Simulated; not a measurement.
## A series of single points on AlGa$_{3}$N$_{4}$

System: AlGa$_{3}$N$_{4}$ (P-4, 8 atoms in the cell).
Method: DFT PBE, scalar-relativistic, plane waves, PAW, PAW set soft_1, no spin polarisation.

The 7 runs differ only in the geometry, by a strain of the cell at fixed fractional positions. Against run 4, the strain is εxx = η. The structure derives from a Materials Project entry.

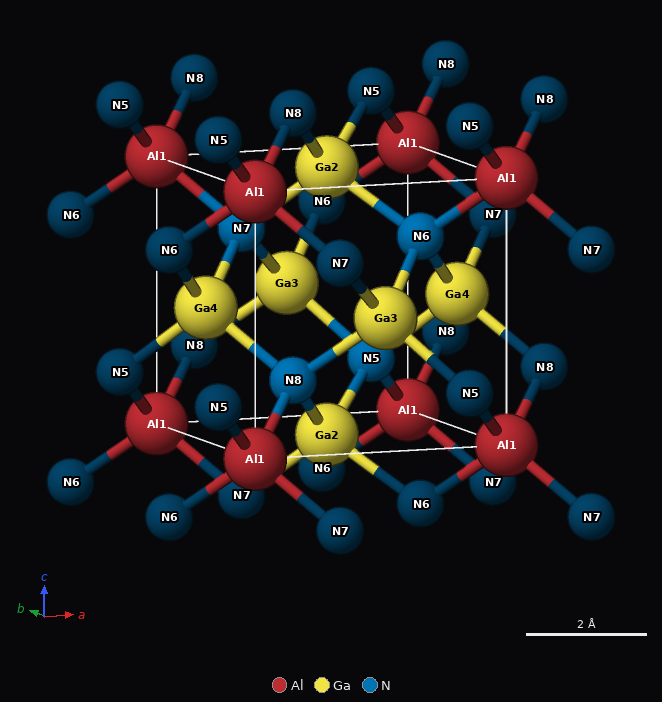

Figure 1. The structure of run 4 (ball-and-stick view of the cell of the calculation, seen slightly off an axis; neighbours outside the cell are drawn fainter; atoms are numbered from 1 in the order of the input). An atom can appear more than once, as a periodic image.

## Input of run 4
```yaml
crystal:
  lattice:
    - [4.5114408776, 0.0, 0.0]
    - [0.0, 4.5114408776, 0.0]
    - [0.0, 0.0, 4.5114408776]
  atoms:
    - { symbol: Al, position: [0.0, 0.0, 0.0] }
    - { symbol: Ga, position: [0.481447169, 0.5000000303, 0.0] }
    - { symbol: Ga, position: [0.518552831, 0.0, 0.4999997699] }
    - { symbol: Ga, position: [0.0, 0.4999999697, 0.5000002301] }
    - { symbol: "N", position: [0.7557798442, 0.7503512051, 0.2387917453] }
    - { symbol: "N", position: [0.7557796918, 0.2496486602, 0.7612082724] }
    - { symbol: "N", position: [0.2442202905, 0.7612083309, 0.7503512636] }
    - { symbol: "N", position: [0.2442201735, 0.2387918038, 0.2496487187] }
basis:
  ecutwfc: 520.0
kpoints:
  mp_grid: { grid: [6, 6, 6] }
hamiltonian:
  xc: pbe
  pseudopotentials: { kind: paw, paw: { folder: soft_1 } }
scf:
  occupations: { method: gaussian, width: 0.05 }
output:
  forces: true
  stress: true
  eigenvalues: true
```

Command:
```bash
dft run input.yaml --threads 2 --pin off --max-ram 4096MiB --backend cpu --events-out ev --progress --plain --runs-dir out
```

Run 6 differs from it as follows:
```diff
-    - [4.5114408776, 0.0, 0.0]
+    - [4.7221251666, 0.0, 0.0]
```

## Results, with one run withheld

```csv
run,strain parameter η (%),"free energy per atom, from the lowest run given (meV)",pressure (GPa),gap on the mesh (eV)
1,−7.0000,45.90,14.45,2.44
2,−4.6700,19.97,9.13,2.33
3,−2.3300,4.73,4.31,2.23
4,0.0000,0.00,−0.02,2.14
5,2.3300,5.33,−3.92,1.94
6,4.6700,?,?,?
7,7.0000,44.77,−10.53,1.54
```

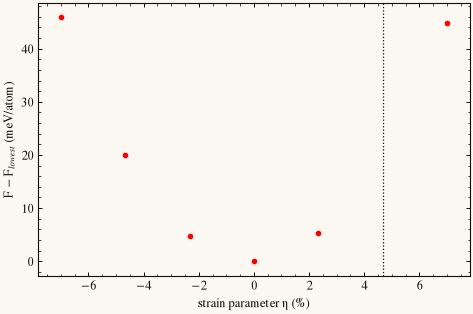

Figure 2. Free energy per atom of the runs given; the dotted line marks run 6.

What should run 6 give?

A cubic polynomial in the coordinate, fitted to the 6 runs given, misses them by at most 0.01 meV per atom. With x = η + 0.7783, it reads F = 0.45195 − 1.2972 x + 0.93618 x² − 0.0047419 x³ (meV per atom). At run 6 it gives 20.41 meV per atom, and the run itself gives 20.43. The fit has its minimum at η = −0.0818 %. The gap on the mesh goes, without turning, from 2.44 eV in run 1 to 1.54 eV in run 7; run 6 has 1.74 eV. These are gaps of this functional on this mesh, which can miss the band edges; they aren't the measured gap.

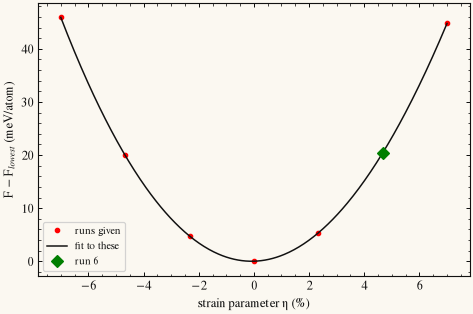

Figure 3. The fit and the withheld run.

## Output, shortened to warnings, some set-up lines, iterations and results (run 6)
```
Warning: the atoms were moved onto the symmetric positions of the space group found under crystal.symmetry.tolerance 1.0e-5 (fractional; no operation is sought that the atoms, as they stand in a round, miss by more than twice it, and no atom is moved by as much as it), and the run uses the moved positions. Before a round's move an operation carried an atom to 2.09e-6 Å from where it should land, …
Basis set: ecut = 520 eV, 2597 PW (Γ), exchange–correlation on 72×72×72 points (8 copies of the dense FFT grid, shifted against one another)
Symmetry: 4 space group operations
k-points: 44 of 216 (time reversal used)
Initial density: superposition of atomic densities (chi_scale 0.1, normalization cell, long waves kept (reshape's long-wave potential 0.05 eV rms))
[...]
SCF iter   1: F=—  HF=-13430.638592 eV  |F-HF|=—  |Δ(HF+E_count)|=         —  Δρ=1.10e-1  dr2=1.06e1  ethr=3.10e-3  ⟨swp⟩=6.4  Hψ=6479  notcnv=0  defer=2
SCF iter   2: F=—  HF=-13427.959691 eV  |F-HF|=—  |Δ(HF+E_count)|=    2.68e0  Δρ=4.58e-2  dr2=1.07e0  ethr=3.10e-3  ⟨swp⟩=2.8  Hψ=3851  notcnv=0  defer=118
SCF iter   3: F=—  HF=-13427.757981 eV  |F-HF|=—  |Δ(HF+E_count)|=   2.02e-1  Δρ=1.88e-2  dr2=2.51e-1  ethr=1.72e-3  ⟨swp⟩=2.0  Hψ=1831  notcnv=0  defer=118
SCF iter   4: F=—  HF=-13427.721826 eV  |F-HF|=—  |Δ(HF+E_count)|=   3.62e-2  Δρ=2.79e-3  dr2=7.79e-3  ethr=4.04e-4  ⟨swp⟩=3.0  Hψ=3195  notcnv=0  defer=118
SCF iter   5: F=—  HF=-13427.724042 eV  |F-HF|=—  |Δ(HF+E_count)|=   2.22e-3  Δρ=2.72e-3  dr2=3.54e-3  ethr=1.26e-5  ⟨swp⟩=2.0  Hψ=3191  notcnv=0  defer=74
SCF iter   6: F=—  HF=-13427.724709 eV  |F-HF|=—  |Δ(HF+E_count)|=   6.67e-4  Δρ=2.92e-4  dr2=5.52e-5  ethr=5.71e-6  ⟨swp⟩=2.0  Hψ=2913  notcnv=0  defer=74
SCF iter   7: F=—  HF=-13427.724861 eV  |F-HF|=—  |Δ(HF+E_count)|=   1.52e-4  Δρ=7.95e-5  dr2=4.45e-6  ethr=8.90e-8  ⟨swp⟩=2.0  Hψ=3022  notcnv=0  defer=74
SCF iter   8: F=—  HF=-13427.724868 eV  |F-HF|=—  |Δ(HF+E_count)|=   6.64e-6  Δρ=1.69e-5  dr2=2.05e-7  ethr=7.17e-9  ⟨swp⟩=2.0  Hψ=2962  notcnv=0  defer=74
SCF iter   9: F=-13427.724868 eV  HF=-13427.724868 eV  |F-HF|=6.62e-8  |Δ(HF+E_count)|=   2.96e-7  Δρ=6.09e-6  dr2=2.04e-8  ethr=1.61e-10  ⟨swp⟩=8.8  Hψ=7571  notcnv=0
SCF 1 converged in 9 iterations: F = -13427.724868 eV  dr2 = 2.04e-8
SCF converged after 9 iterations
Free energy (F): -13427.724868 eV
Harris-Foulkes:  -13427.724868 eV  (|F-HF|=6.62e-8)
Internal energy: -13427.724868 eV  (E = F + TS)
E sigma→0 (E₀):  -13427.724868 eV
Fermi energy:    8.951737 eV
--- Per-component energies (eV) ---
  E_band       = -68.556467
  E_kinetic    = 866.791547
  E_local      = -5052.402424  (includes V_loc(G=0)·N_el)
  E_nonlocal   = -119.554733
  E_hartree    = 3031.670651
  E_xc         = -462.009320
  E_vxc        = -494.491250  (∫ρ·V_xc dr)
  E_paw        = -6970.956986  (= ΣΔE_a)
  E_vpaw       = -1332.242756  (= ΣTr[D̂ρ^β])
  E_aug_tail   = -0.000054  (compensation charges beyond the density's cutoff)
  E_ewald      = -4721.263550
  E_smearing   = -0.000000  (= −TS)
  E_closure    = -0.000000  (closes the sum)
  Σ components = -13427.724868   (vs F -13427.724868, Δ=0.00e0)
--- Forces (eV/Å), atoms counted from 1 ---
  atom   1  Al    -0.00000000     0.00000000     0.00000000
  atom   2  Ga     0.72702122    -0.00000000     0.00000000
  atom   3  Ga    -0.72702122    -0.00000000    -0.00000000
  atom   4  Ga     0.00000000    -0.00000000    -0.00000000
  atom   5  N     -0.02422378     0.09305164     0.05106926
  atom   6  N     -0.02422378    -0.09305164    -0.05106926
  atom   7  N      0.02422378    -0.05106926     0.09305164
  atom   8  N      0.02422378     0.05106926    -0.09305164
  max |Σ_I F_I| component: 2.78e-17 eV/Å
--- Stress (GPa, compression-positive) ---
      -11.843858       0.000000      -0.000000
        0.000000      -5.206889      -0.000020
       -0.000000       0.000020      -5.206889
  P = ⅓ Tr σ = -7.4192 GPa (-74.192 kbar)
```

Warnings of the run: the structure was made exactly symmetric.

Time and hardware: 7 timed runs behind this (PBE single point; inputs of 8 atoms) needed 20 to 27 s of wall time each (median 23 s), on 2 threads of Arm Neoverse N1. The hosts were shared, so the times are rough. The program was a development build.
